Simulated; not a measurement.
**K: a listed cell, distorted in several ways**

How do energy, forces, pressure and gap of K change under random distortions, further strains and shifts, swapped elements, other functionals? Each case is one self-consistent run.

Method: DFT PBEsol, scalar-relativistic, plane waves, PAW.

## 1. The structure to begin with

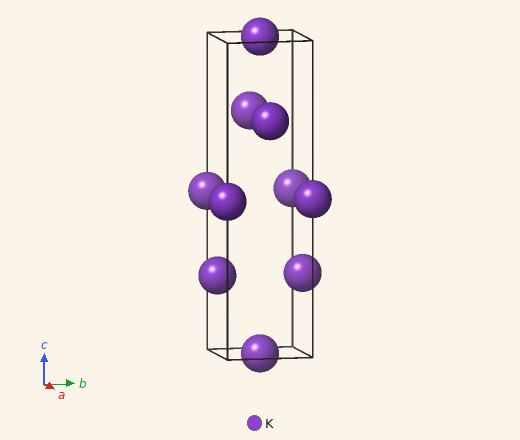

The starting structure, seen slightly off an axis (potassium purple). Atoms on the faces are drawn again on the opposite ones. The cell drawn here is the conventional one.

As a file:

```cif
data_structure
_symmetry_space_group_name_H-M 'I4_1/amd:1'
_symmetry_Int_Tables_number 141
_cell_length_a 4.4162
_cell_length_b 4.4162
_cell_length_c 16.0917
_cell_angle_alpha 90.000
_cell_angle_beta 90.000
_cell_angle_gamma 90.000
_cell_volume 313.84
loop_
_atom_site_label
_atom_site_type_symbol
_atom_site_symmetry_multiplicity
_atom_site_Wyckoff_symbol
_atom_site_fract_x
_atom_site_fract_y
_atom_site_fract_z
_atom_site_occupancy
K1 K 4 b 0.50000 0.00000 0.25000 1
```

The structure comes from the Materials Project (structure only).

## 2. A distortion of lower symmetry

Against the listed cell: strain xx, yy, zz, yz, xz, xy = +1.4, +3.8, +0.3, +0.0, +0.0, +0.0 %; atoms moved by 0.25 Å root mean square, at most 0.25 Å.

Input file input.yaml:

```yaml
crystal:
  lattice:
    - [-2.2380510058, 2.2930770832, 8.0732238971]
    - [2.2380510058, -2.2930770832, 8.0732238971]
    - [2.2380510058, 2.2930770832, -8.0732238971]
  atoms:
    - { symbol: K, position: [0.2344640751, 0.7344640751, 0.5] }
    - { symbol: K, position: [0.5155359249, 0.5155359249, 0.0] }
basis:
  ecutwfc: 420
kpoints:
  mp_grid: { grid: [12, 12, 12] }
hamiltonian:
  xc: pbesol
scf:
  occupations: { method: gaussian, width: 0.1 }
output:
  forces: true
  stress: true
  eigenvalues: true
```

Command:

```sh
$ dft run input.yaml --threads 1 --pin off --max-ram 1331MiB --backend cpu --events-out ev --progress --plain --runs-dir out
```

What it wrote, cut to the lines that bear on the results:

```text
Warning: RAYON_NUM_THREADS=1 ignored (pool sized by the plan → 1); use --threads N
[...]
Pseudopotentials: kind: paw
Pseudopotential: K, paw, valence charge 9, recommended cutoff 420 eV (normal), K.paw
Functional definition: PBEsol
[...]
Crystal: 2 atoms, lattice volume = 165.728 Å³
Basis set: ecut = 420 eV, 3227 PW (Γ), FFT grids on a1+a3, a2+a3, a3, exchange–correlation on 64×60×120 points (8 copies of the dense FFT grid, shifted against one another)
Bands: 13, of which v1, the nominal top of the filled ones, is band 9 counted from 1 (8 counted from 0)
Symmetry: 8 space group operations
Space group: Imma (ITA 74), of the structure as read, at distance tolerance 5.5e-5 Å
k-points: 280 of 1728
[...]
SCF iter   1: F=—  HF=-3031.872124 eV  |F-HF|=—  |Δ(HF+E_count)|=         —  Δρ=1.24e-3  dr2=2.72e-3  ethr=1.77e-3  ⟨swp⟩=6.1  Hψ=24094  notcnv=0
[...]
SCF iter   7: F=-3031.871514 eV  HF=-3031.871514 eV  |F-HF|=1.48e-9  |Δ(HF+E_count)|=   1.96e-8  Δρ=2.35e-6  dr2=1.67e-8  ethr=5.56e-10  ⟨swp⟩=5.4  Hψ=15681  notcnv=0
[...]
SCF converged after 7 iterations
Free energy (F): -3031.871514 eV
[...]
E sigma→0 (E₀):  -3031.867882 eV
Entropy (-TS):   -0.007263 eV (-3.632 meV/atom)
Fermi energy:    1.286516 eV
[...]
--- Forces (eV/Å), atoms counted from 1 ---
  atom   1  K      0.00000000     0.00000000     0.17674786
  atom   2  K      0.00000000     0.00000000    -0.17674786
[...]
--- Stress (GPa, compression-positive) ---
       -0.354455       0.000000       0.000000
        0.000000      -0.172900       0.000000
        0.000000       0.000000      -0.024621
  P = ⅓ Tr σ = -0.1840 GPa (-1.840 kbar)
--- Band table (eV; the first three rows and the last of 280) ---
  k-point 0: bands = ["-30.8849", "-30.8788", "-14.4731", "-14.4145", "-14.3970", "-14.3928", "-14.3904", "-14.3894", "-0.7283", "1.5621", "1.7625", "4.3238", "4.3290"]
[...]
```

Wall time 15 s (1 thread of an x86-64 CPU, shared host); peak memory 0.8 GiB.

## 3. Changing settings: xc lda, occupations.method fermi_dirac, occupations.width 0.01, dr2_threshold 1.0e-05, ecutwfc left out

Changes to input.yaml since step 2:

```diff
@@ -8,4 +8,2 @@
     - { symbol: K, position: [0.5155359249, 0.5155359249, 0.0] }
-basis:
-  ecutwfc: 420
 kpoints:
@@ -13,8 +11,9 @@
 hamiltonian:
-  xc: pbesol
+  xc: lda
 scf:
-  occupations: { method: gaussian, width: 0.1 }
+  occupations: { method: fermi_dirac, width: 0.01 }
+  convergence: { dr2_threshold: 1.0e-05 }
 output:
   forces: true
+  eigenvalues: true
   stress: true
-  eigenvalues: true
```

Command:

```sh
$ dft run input.yaml --threads 1 --pin off --max-ram 1331MiB --backend cpu --events-out ev --progress --plain --runs-dir out
```

What it wrote, cut to the lines that bear on the results:

```text
Warning: scf.convergence.dr2_threshold = 1e-5 eV is looser than this run's default, which is 1e-7 eV or tighter. The error in the forces grows as the threshold's square root, so leave the key out unless less accurate forces are enough
Warning: output.stress: scf.convergence.dr2_threshold = 1e-5 eV is looser than the 2e-10 eV advised for a printed stress (1e-10 eV for each atom of the cell: 2). What an SCF threshold leaves in a stress goes as its square root, and in the free energy as the threshold itself, and one [...]
Warning: RAYON_NUM_THREADS=1 ignored (pool sized by the plan → 1); use --threads N
[...]
[... 2 set-up lines as earlier in the session ...]
Functional definition: SPW92
[...]
Crystal: 2 atoms, lattice volume = 165.728 Å³
Basis set: ecut = 420 eV, 3227 PW (Γ), FFT grids on a1+a3, a2+a3, a3
Bands: 13, of which v1, the nominal top of the filled ones, is band 9 counted from 1 (8 counted from 0)
[... 2 set-up lines as earlier in the session ...]
k-points: 280 of 1728
[...]
SCF iter   1: F=—  HF=-2992.277525 eV  |F-HF|=—  |Δ(HF+E_count)|=         —  Δρ=2.97e-3  dr2=5.50e-3  ethr=1.77e-3  ⟨swp⟩=6.5  Hψ=25187  notcnv=0
[...]
SCF iter   6: F=-2992.276866 eV  HF=-2992.276866 eV  |F-HF|=5.74e-8  |Δ(HF+E_count)|=   7.21e-8  Δρ=8.73e-6  dr2=1.26e-7  ethr=1.21e-8  ⟨swp⟩=2.2  Hψ=13383  notcnv=0
[...]
SCF converged after 6 iterations
Free energy (F): -2992.276866 eV
[...]
E sigma→0 (E₀):  -2992.276604 eV
Entropy (-TS):   -0.000522 eV (-0.261 meV/atom)
Fermi energy:    1.116761 eV
[...]
--- Forces (eV/Å), atoms counted from 1 ---
  atom   1  K      0.00000000     0.00000000     0.14137724
  atom   2  K      0.00000000     0.00000000    -0.14137724
[...]
--- Stress (GPa, compression-positive) ---
       -0.568644       0.000000       0.000000
        0.000000      -0.429248       0.000000
        0.000000       0.000000      -0.316063
  P = ⅓ Tr σ = -0.4380 GPa (-4.380 kbar)
--- Band table (eV; the first three rows and the last of 280) ---
  k-point 0: bands = ["-30.8861", "-30.8798", "-14.6038", "-14.5445", "-14.5280", "-14.5221", "-14.5202", "-14.5188", "-0.8774", "1.3702", "1.6796", "4.0872", "4.0952"]
[...]
```

Run time: 17 s. Hardware: 1 thread of an x86-64 CPU, shared host; peak memory 0.74 GiB.

```
    run     ending   energy change  pressure (GPa)  gap (eV)  force (eV/Å)  cycles  time
 step 2  converged               -            -0.2      0.00          0.18       7  15 s
variant  converged  not comparable            -0.4      0.00          0.14       6  17 s
```

After a change of functional the difference of the totals has no physical meaning; the largest force goes from 0.18 to 0.14 eV/Å. The smearing changed too.

## 4. Random moves and strain, cell strained

The change: strain xx, yy, zz, yz, xz, xy = +4.8, +4.7, +4.7, -0.5, -0.2, +0.4 %; atoms moved by 0.10 Å root mean square, at most 0.10 Å.

Input file input.yaml:

```yaml
crystal:
  lattice:
    - [-2.3229827719, 2.2627842342, 8.4171405032]
    - [2.2856499446, -2.3432429137, 8.4289759677]
    - [2.3415308879, 2.3617910297, -8.4392215936]
  atoms:
    - { symbol: K, position: [0.2339351998, 0.7569616894, 0.484645233] }
    - { symbol: K, position: [0.5160648002, 0.4930383106, 0.015354767] }
basis:
  ecutwfc: 420
kpoints:
  mp_grid: { grid: [8, 8, 12] }
hamiltonian:
  xc: pbesol
scf:
  occupations: { method: gaussian, width: 0.1 }
output:
  forces: true
  stress: true
  eigenvalues: true
  populations: true
```

Command:

```sh
$ dft run input.yaml --threads 1 --pin off --max-ram 1331MiB --backend cpu --events-out ev --progress --plain --runs-dir out
```

What it wrote, cut to the lines that bear on the results:

```text
Warning: RAYON_NUM_THREADS=1 ignored (pool sized by the plan → 1); use --threads N
[...]
[... 3 set-up lines as earlier in the session ...]
[...]
Crystal: 2 atoms, lattice volume = 180.235 Å³
Basis set: ecut = 420 eV, 3531 PW (Γ), FFT grids on a1+a3, a2+a3, −a1−a2−a3, exchange–correlation on 64×64×128 points (8 copies of the dense FFT grid, shifted against one another)
Bands: 13, of which v1, the nominal top of the filled ones, is band 9 counted from 1 (8 counted from 0)
Symmetry: 2 space group operations
Space group: P-1 (ITA 2), of the structure as read, at distance tolerance 5.6e-5 Å
k-points: 388 of 768
[...]
SCF iter   1: F=—  HF=-3031.878447 eV  |F-HF|=—  |Δ(HF+E_count)|=         —  Δρ=1.11e-3  dr2=2.34e-3  ethr=1.77e-3  ⟨swp⟩=6.3  Hψ=34032  notcnv=0
[...]
SCF iter   6: F=-3031.878605 eV  HF=-3031.878605 eV  |F-HF|=7.76e-9  |Δ(HF+E_count)|=   1.65e-7  Δρ=2.49e-6  dr2=2.61e-8  ethr=5.56e-10  ⟨swp⟩=6.1  Hψ=23939  notcnv=0
[...]
SCF converged after 6 iterations
Free energy (F): -3031.878605 eV
[...]
E sigma→0 (E₀):  -3031.874227 eV
Entropy (-TS):   -0.008756 eV (-4.378 meV/atom)
Fermi energy:    0.991962 eV
[...]
--- Forces (eV/Å), atoms counted from 1 ---
  atom   1  K     -0.00212372     0.00249920    -0.02227346
  atom   2  K      0.00212372    -0.00249920     0.02227346
[...]
--- Stress (GPa, compression-positive) ---
       -0.401108       0.010895       0.004110
        0.010895      -0.436207       0.039597
        0.004110       0.039597      -0.468264
  P = ⅓ Tr σ = -0.4352 GPa (-4.352 kbar)
--- Band table (eV; the first three rows and the last of 388) ---
  k-point 0: bands = ["-31.2170", "-31.2151", "-14.7747", "-14.7383", "-14.7359", "-14.7355", "-14.7344", "-14.7323", "-0.8978", "1.1978", "1.3802", "4.0671", "4.0710"]
[...]
--- Löwdin populations: 2 sites ---
  site symbol       q [e]
     0      K      8.9500
     1      K      8.9500
  spilling = 0.005558 (of n_electrons = 18.000000)
```

Run time: 24 s. Hardware: 1 thread of an x86-64 CPU, shared host; peak memory 1 GiB.

Site by site:

```
atom  Löwdin electrons
  K1              8.95
  K2              8.95
```

## 5. Changed: mp_grid.grid [5, 5, 8], mp_grid.shift [0.5, 0.5, 0.5]

Changes to input.yaml since step 4:

```diff
@@ -11,3 +11,3 @@
 kpoints:
-  mp_grid: { grid: [8, 8, 12] }
+  mp_grid: { grid: [5, 5, 8], shift: [0.5, 0.5, 0.5] }
 hamiltonian:
@@ -18,4 +18,3 @@
   forces: true
+  eigenvalues: true
   stress: true
-  eigenvalues: true
-  populations: true
```

Command:

```sh
$ dft run input.yaml --threads 1 --pin off --max-ram 1331MiB --backend cpu --events-out ev --progress --plain --runs-dir out
```

What it wrote, cut to the lines that bear on the results:

```text
Warning: RAYON_NUM_THREADS=1 ignored (pool sized by the plan → 1); use --threads N
[...]
[... 3 set-up lines as earlier in the session ...]
[...]
Crystal: 2 atoms, lattice volume = 180.235 Å³
Basis set: ecut = 420 eV, 3531 PW (Γ), FFT grids on a1+a3, a2+a3, −a1−a2−a3, exchange–correlation on 64×64×128 points (8 copies of the dense FFT grid, shifted against one another)
Bands: 13, of which v1, the nominal top of the filled ones, is band 9 counted from 1 (8 counted from 0)
[... 2 set-up lines as earlier in the session ...]
k-points: 100 of 200
[...]
SCF iter   1: F=—  HF=-3031.879120 eV  |F-HF|=—  |Δ(HF+E_count)|=         —  Δρ=1.12e-3  dr2=2.35e-3  ethr=1.77e-3  ⟨swp⟩=6.4  Hψ=8710  notcnv=0
[...]
SCF iter   6: F=-3031.879190 eV  HF=-3031.879190 eV  |F-HF|=8.06e-9  |Δ(HF+E_count)|=   1.70e-7  Δρ=3.80e-6  dr2=4.66e-8  ethr=5.56e-10  ⟨swp⟩=6.5  Hψ=6735  notcnv=0
[...]
SCF converged after 6 iterations
Free energy (F): -3031.879190 eV
[...]
E sigma→0 (E₀):  -3031.874379 eV
Entropy (-TS):   -0.009622 eV (-4.811 meV/atom)
Fermi energy:    0.947943 eV
[...]
--- Forces (eV/Å), atoms counted from 1 ---
  atom   1  K     -0.00224343     0.00262862    -0.02174097
  atom   2  K      0.00224343    -0.00262862     0.02174097
[...]
--- Stress (GPa, compression-positive) ---
       -0.395595      -0.040961      -0.016231
       -0.040961      -0.432677       0.019888
       -0.016231       0.019888      -0.474478
  P = ⅓ Tr σ = -0.4342 GPa (-4.342 kbar)
--- Band table (eV; the first three rows and the last of 100) ---
  k-point 0: bands = ["-31.2157", "-31.2142", "-14.7691", "-14.7479", "-14.7454", "-14.7436", "-14.7419", "-14.7328", "-0.4637", "1.2481", "2.0361", "3.7165", "3.8026"]
[...]
```

It took 6.3 s on 1 thread of an x86-64 CPU, shared host; peak memory 0.54 GiB.

```
    run     ending  energy change  pressure (GPa)  gap (eV)  force (eV/Å)  cycles   time
 step 4  converged              0            -0.4      0.00          0.02       6   24 s
variant  converged  -0.3 meV/atom            -0.4      0.00          0.02       6  6.3 s
```

Changing the k-point mesh leaves the energy as it was (-0.3 meV/atom). Cost: 6.3 s against 24 s.

## 6. One element swapped, cell strained: K → Na, first probe

What differs from the listed cell: Na takes all sites of K, and lengths are scaled by 0.891 as a first guess of the size; strain xx, yy, zz, yz, xz, xy = +3.4, +3.4, +3.4, +0.0, +0.0, +0.0 %.

Input file input.yaml:

```yaml
crystal:
  lattice:
    - [-2.0328475814, 2.0328475814, 7.4072533765]
    - [2.0328475814, -2.0328475814, 7.4072533765]
    - [2.0328475814, 2.0328475814, -7.4072533765]
  atoms:
    - { symbol: Na, position: [0.25, 0.75, 0.5] }
    - { symbol: Na, position: [0.5, 0.5, 0.0] }
basis:
  ecutwfc: 420
kpoints:
  mp_grid: { grid: [6, 6, 6] }
hamiltonian:
  xc: pbesol
scf:
  occupations: { method: gaussian, width: 0.1 }
output:
  forces: true
  stress: true
  eigenvalues: true
```

Command:

```sh
$ dft run input.yaml --threads 1 --pin off --max-ram 1331MiB --backend cpu --events-out ev --progress --plain --runs-dir out
```

What it wrote, cut to the lines that bear on the results:

```text
Warning: RAYON_NUM_THREADS=1 ignored (pool sized by the plan → 1); use --threads N
[...]
[... 1 set-up line as earlier in the session ...]
Pseudopotential: Na, paw, valence charge 9, recommended cutoff 420 eV (normal), Na.paw
[... 1 set-up line as earlier in the session ...]
[...]
Crystal: 2 atoms, lattice volume = 122.441 Å³
Basis set: ecut = 420 eV, 2405 PW (Γ), FFT grids on a1+a3, a2+a3, a3, exchange–correlation on 60×60×108 points (8 copies of the dense FFT grid, shifted against one another)
Bands: 13, of which v1, the nominal top of the filled ones, is band 9 counted from 1 (8 counted from 0)
Symmetry: 16 space group operations
Space group: I41/amd (ITA 141), of the structure as read, at distance tolerance 5.0e-5 Å
k-points: 30 of 216
[...]
SCF iter   1: F=—  HF=-2951.294695 eV  |F-HF|=—  |Δ(HF+E_count)|=         —  Δρ=1.15e-3  dr2=9.86e-4  ethr=1.77e-3  ⟨swp⟩=4.1  Hψ=1874  notcnv=0
[...]
the search or the solves at the SCF's close seem to have found levels that the self-consistency loop had missed (the run counts 1). By its estimate they hold under 1e-12 electrons; where the run keeps them, the occupations were computed again with them
[...]
SCF converged after 7 iterations
Free energy (F): -2951.293882 eV
[...]
E sigma→0 (E₀):  -2951.290660 eV
Entropy (-TS):   -0.006444 eV (-3.222 meV/atom)
Fermi energy:    0.071841 eV
[...]
--- Forces (eV/Å), atoms counted from 1 ---
  atom   1  Na     0.00000000    -0.00000000     0.00000000
  atom   2  Na     0.00000000     0.00000000     0.00000000
[...]
--- Stress (GPa, compression-positive) ---
       -1.324569       0.000000       0.000000
        0.000000      -1.324569       0.000000
        0.000000       0.000000      -1.459694
  P = ⅓ Tr σ = -1.3696 GPa (-13.696 kbar)
--- Band table (eV; the first three rows and the last of 30) ---
  k-point 0: bands = ["-53.1830", "-53.1828", "-25.2607", "-25.2572", "-25.2572", "-25.2568", "-25.2568", "-25.2540", "-2.3018", "0.4188", "0.4797", "6.7499", "6.7798"]
[...]
```

Wall time 1.8 s (1 thread of an x86-64 CPU, shared host); peak memory 0.4 GiB.

(Continued in part 2 of 2.)
